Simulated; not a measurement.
CH$_{7}$FSi: geometry relaxation

The run: geometry relaxation of CH$_{7}$FSi, SMILES C.[SiH3]F. Method and program: RKS PBE-D4/def2-SVP.

Figures and captions count atoms from 1; the log counts them from 0 in places.

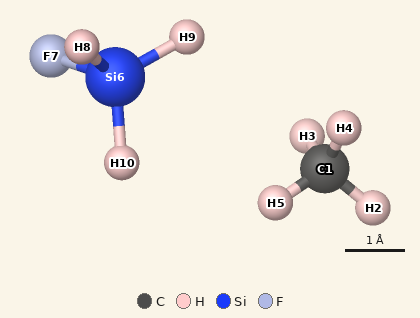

Figure 1. The structure as given in the input (ball-and-stick view, seen at a tilt; atoms are numbered from 1 in the order of the input). Bond lengths as drawn: C–H 1.08 Å, F–Si 1.61 Å and H–Si 1.45 Å.

### Input file
```yaml
crystal:
  periodic: [false, false, false]
  atoms:
    - {symbol: C, position_ang: [0.000700, 0.008400, -2.083500]}
    - {symbol: H, position_ang: [0.239100, -0.165600, -3.124800]}
    - {symbol: H, position_ang: [-1.027400, -0.272800, -1.897300]}
    - {symbol: H, position_ang: [0.136300, 1.056800, -1.852800]}
    - {symbol: H, position_ang: [0.654700, -0.585000, -1.458700]}
    - {symbol: Si, position_ang: [0.062000, 0.047400, 2.039800]}
    - {symbol: F, position_ang: [-1.026100, -0.891200, 2.757700]}
    - {symbol: H, position_ang: [0.673700, 0.800500, 3.123000]}
    - {symbol: H, position_ang: [-0.694500, 0.870900, 1.111900]}
    - {symbol: H, position_ang: [0.981600, -0.869300, 1.384600]}
basis:
  gaussian: {orbitals: def2-SVP}
hamiltonian: {xc: pbe, dispersion: d4}
relax: {f_tol: 0.03, max_steps: 250}
```

Hardware: 4 threads of Arm Neoverse V2, 23 GiB of memory available, shared host.

Run as:
```bash
dft run in.yaml --threads 4 --pin off --events-out ev --progress --plain --max-ram 9574MiB
```

### The program's output
```
Functional definition: PBE
  name "PBE"
  cite "Perdew, Burke & Ernzerhof, Phys. Rev. Lett. 77, 3865 (1996) doi:10.1103/PhysRevLett.77.3865"
  parent pbe
  parameter kappa = 0.804
  parameter beta = 0.06672455060314922
  exchange = pbe_x(kappa = kappa, mu = beta*pi^2/3)
  correlation = pbe_c(beta = beta)
908 factors; their error is unknown
mean field evaluation 1: about -11725.0417 eV, gradient 5.7e1 eV
mean field evaluation 2: about -11715.9152 eV, gradient 8.6e1 eV
mean field evaluation 4: about -11732.3973 eV, gradient 5.0e0 eV
mean field evaluation 8: about -11732.3970 eV, gradient 2.9e-2 eV
mean field -11732.39699027 eV, -431.1576368881 hartree, gradient 2.6e-5 eV, S^2 0.000000; 0 other end points of the search recorded, 0 dependent functions left out
the calculation of the forces begins
reference -11732.39702661 eV, -431.1576382236 hartree; 18, 18 occupied and 63, 63 virtual orbitals, 908 factors
relax step   1: F+E_penalty+E_count = -11732.49453351 eV  Δ(F+E_penalty+E_count) = +0.000e0 eV  max|allowed force component| = 9.652e-1 eV/Å  Δτ_max = 0.0000 Å  (23 SCF iters, accepted)
these checks for a lower state are left out or cut short: starts, cluster_reference, orbital_swaps, neighbouring_geometries, increment
908 factors; their error is unknown
mean field evaluation 16: about -11732.6090 eV, gradient 2.1e-2 eV
mean field -11732.55561918 eV, -431.1634663932 hartree, gradient 1.2e-5 eV, S^2 0.000000; 0 other end points of the search recorded, 0 dependent functions left out
the calculation of the forces begins
reference -11732.55565505 eV, -431.1634677113 hartree; 18, 18 occupied and 63, 63 virtual orbitals, 908 factors
relax step   2: F+E_penalty+E_count = -11732.65592556 eV  Δ(F+E_penalty+E_count) = -1.614e-1 eV  max|allowed force component| = 3.886e-1 eV/Å  Δτ_max = 0.0804 Å  (27 SCF iters, accepted)
these checks for a lower state are left out or cut short: starts, cluster_reference, orbital_swaps, neighbouring_geometries, increment
908 factors; their error is unknown
mean field -11732.56533171 eV, -431.1638233219 hartree, gradient 1.1e-5 eV, S^2 0.000000; 0 other end points of the search recorded, 0 dependent functions left out
the calculation of the forces begins
reference -11732.56536736 eV, -431.1638246321 hartree; 18, 18 occupied and 63, 63 virtual orbitals, 908 factors
relax step   3: F+E_penalty+E_count = -11732.66667281 eV  Δ(F+E_penalty+E_count) = -1.075e-2 eV  max|allowed force component| = 1.357e-1 eV/Å  Δτ_max = 0.0411 Å  (28 SCF iters, accepted)
these checks for a lower state are left out or cut short: starts, cluster_reference, orbital_swaps, neighbouring_geometries, increment
908 factors; their error is unknown
mean field evaluation 32: about -11732.5662 eV, gradient 2.8e-5 eV
mean field -11732.56618694 eV, -431.1638547512 hartree, gradient 1.1e-5 eV, S^2 0.000000; 0 other end points of the search recorded, 0 dependent functions left out
the calculation of the forces begins
reference -11732.56622261 eV, -431.1638560621 hartree; 18, 18 occupied and 63, 63 virtual orbitals, 908 factors
relax step   4: F+E_penalty+E_count = -11732.66729413 eV  Δ(F+E_penalty+E_count) = -6.213e-4 eV  max|allowed force component| = 2.347e-2 eV/Å  Δτ_max = 0.0195 Å  (27 SCF iters, accepted)
```

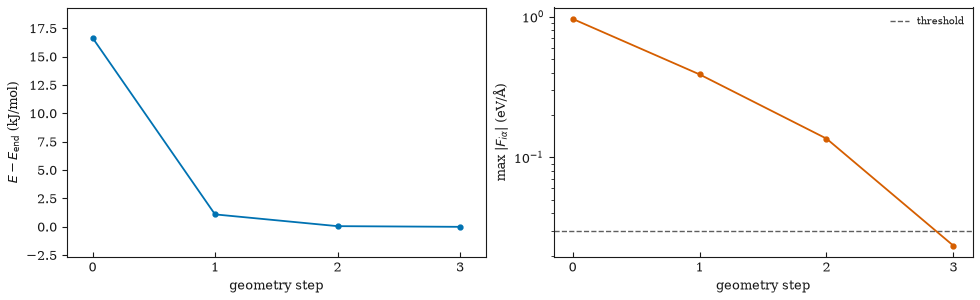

Figure 2. Progress of the relaxation, step by step (the first geometry is step 0 here and step 1 in the log).

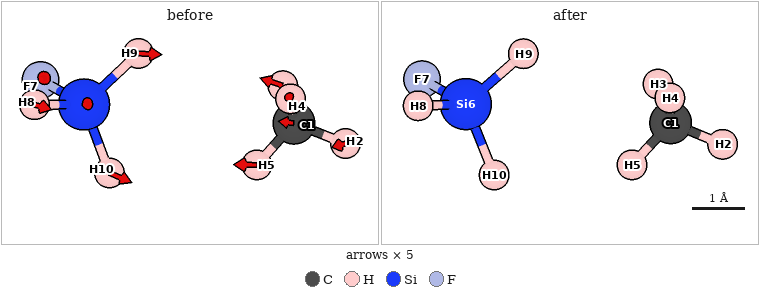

Figure 3. Before (left) and after (right) the relaxation, at one scale (ball-and-stick view, seen at a tilt). The red arrows give the displacements, magnified 5 times. After 3 geometry steps the energy has fallen by 16.7 kJ/mol. The largest force component goes from 0.97 to 0.023 eV/Å. The largest moves after the best rigid fit, 0.10 Å, are those of H5, H9 and H10. Largest moves by element: H 0.10 Å, F 0.10 Å, Si 0.07 Å, C 0.07 Å. Distances before and after: Si6–H10 1.454 → 1.501 Å, Si6–F7 1.606 → 1.638 Å, C1–H2 1.082 → 1.106 Å. Among the angles that change: F7–Si6–H8 104.8° → 108.7°, H8–Si6–H9 113.7° → 110.2°, H8–Si6–H10 113.3° → 110.0°. (Atoms are counted from 1 in the order of the input.)

```
908 factors; their error is unknown
mean field -11732.56618694 eV, -431.1638547512 hartree, gradient 1.1e-5 eV, S^2 0.000000; 1 other end points of the search recorded, 0 dependent functions left out
the calculation of the forces begins
reference -11732.56622261 eV, -431.1638560621 hartree; 18, 18 occupied and 63, 63 virtual orbitals, 908 factors
Total energy: -11732.66732980 eV, -431.1675716827 hartree
Atom 0 at     0.001925     0.013768    -2.017927 Å, force    -0.001326    -0.001892    -0.001238 eV/Å
Atom 1 at     0.233938    -0.212834    -3.075536 Å, force    -0.003285     0.001584     0.009379 eV/Å
Atom 2 at    -1.047245    -0.262955    -1.802210 Å, force     0.008653     0.001843    -0.000768 eV/Å
Atom 3 at     0.142046     1.095348    -1.832726 Å, force    -0.000573    -0.005460    -0.001512 eV/Å
Atom 4 at     0.677797    -0.564287    -1.360232 Å, force    -0.003358     0.002605    -0.005002 eV/Å
Atom 5 at     0.024003     0.009511     1.998652 Å, force     0.023469     0.018935    -0.017307 eV/Å
Atom 6 at    -1.089006    -0.952901     2.719283 Å, force    -0.019154    -0.016099     0.012613 eV/Å
Atom 7 at     0.708613     0.827909     3.055632 Å, force    -0.003941    -0.004367    -0.001515 eV/Å
Atom 8 at    -0.676277     0.906480     1.021186 Å, force     0.002706    -0.001672     0.003194 eV/Å
Atom 9 at     1.024307    -0.859939     1.293779 Å, force    -0.003192     0.004523     0.002156 eV/Å
Dipole moment:     0.175184     0.155886    -0.130808 e Å
```

### Trajectory as extended XYZ (Å, eV, eV/Å), 4 frames, from step=1 to step=4
```
10
Properties=species:S:1:pos:R:3:forces:R:3 step=1 energy=-11732.49453
C     0.0007    0.0084   -2.0835   -0.0005   0.0031  -0.0024
H     0.2391   -0.1656   -3.1248    0.1869  -0.1355  -0.7879
H    -1.0274   -0.2728   -1.8973   -0.7958  -0.2100   0.1494
H     0.1363    1.0568   -1.8528    0.0947   0.8160   0.1769
H     0.6547   -0.5850   -1.4587    0.5147  -0.4725   0.4902
Si    0.0620    0.0474    2.0398   -0.1922  -0.1937   0.1227
F    -1.0261   -0.8912    2.7577   -0.9652  -0.8299   0.6136
H     0.6737    0.8005    3.1230    0.5983   0.6509   0.4506
H    -0.6945    0.8709    1.1119   -0.1992   0.6834  -0.6861
H     0.9816   -0.8693    1.3846    0.7583  -0.3118  -0.5269
10
Properties=species:S:1:pos:R:3:forces:R:3 step=2 energy=-11732.65593
C    -0.0004    0.0105   -2.0310    0.0089  -0.0020  -0.0074
H     0.2497   -0.1836   -3.0842    0.0484  -0.0389  -0.1966
H    -1.0464   -0.2721   -1.8447   -0.2077  -0.0527   0.0417
H     0.1342    1.0801   -1.8137    0.0234   0.2060   0.0445
H     0.6602   -0.5824   -1.3819    0.1273  -0.1131   0.1244
Si    0.0285    0.0143    2.0104    0.1899   0.1661  -0.1276
F    -1.0727   -0.9340    2.7327   -0.3886  -0.3374   0.2466
H     0.7054    0.8264    3.0604    0.1177   0.1300   0.1220
H    -0.6732    0.8977    1.0392   -0.0728   0.1389  -0.1429
H     1.0149   -0.8567    1.3126    0.1535  -0.0969  -0.1048
10
Properties=species:S:1:pos:R:3:forces:R:3 step=3 energy=-11732.66667
C    -0.0003    0.0142   -2.0136    0.0073   0.0033  -0.0096
H     0.2487   -0.2116   -3.0676   -0.0028   0.0013   0.0104
H    -1.0523   -0.2633   -1.8151   -0.0030   0.0003   0.0023
H     0.1362    1.0958   -1.8256   -0.0008  -0.0087  -0.0007
H     0.6650   -0.5640   -1.3455   -0.0004   0.0024  -0.0045
Si    0.0239    0.0072    1.9958    0.1357   0.1164  -0.0906
F    -1.0852   -0.9509    2.7176   -0.1162  -0.0996   0.0748
H     0.7124    0.8285    3.0475   -0.0062  -0.0032   0.0122
H    -0.6733    0.9041    1.0165   -0.0109  -0.0018   0.0033
H     1.0250   -0.8599    1.2900   -0.0028  -0.0103   0.0023
10
Properties=species:S:1:pos:R:3:forces:R:3 step=4 energy=-11732.66729
C     0.0019    0.0138   -2.0179   -0.0013  -0.0019  -0.0012
H     0.2339   -0.2128   -3.0755   -0.0033   0.0016   0.0094
H    -1.0472   -0.2630   -1.8022    0.0087   0.0018  -0.0008
H     0.1420    1.0953   -1.8327   -0.0006  -0.0055  -0.0015
H     0.6778   -0.5643   -1.3602   -0.0034   0.0026  -0.0050
Si    0.0240    0.0095    1.9987    0.0235   0.0189  -0.0173
F    -1.0890   -0.9529    2.7193   -0.0192  -0.0161   0.0126
H     0.7086    0.8279    3.0556   -0.0039  -0.0044  -0.0015
H    -0.6763    0.9065    1.0212    0.0027  -0.0017   0.0032
H     1.0243   -0.8599    1.2938   -0.0032   0.0045   0.0022
```

### Key numbers

```tsv
quantity	value
outcome	converged
total energy	−11732.6673 eV
mean-field energy	−11732.5662 eV
dispersion energy	−0.1011 eV
SCF solution under orbital rotations	stable
largest force (length of the vector) at the end	0.035 eV/Å
dipole moment	1.29 D
wall time	2.5 s (CPU time 8.6 s)
peak memory	0.12 GiB
```
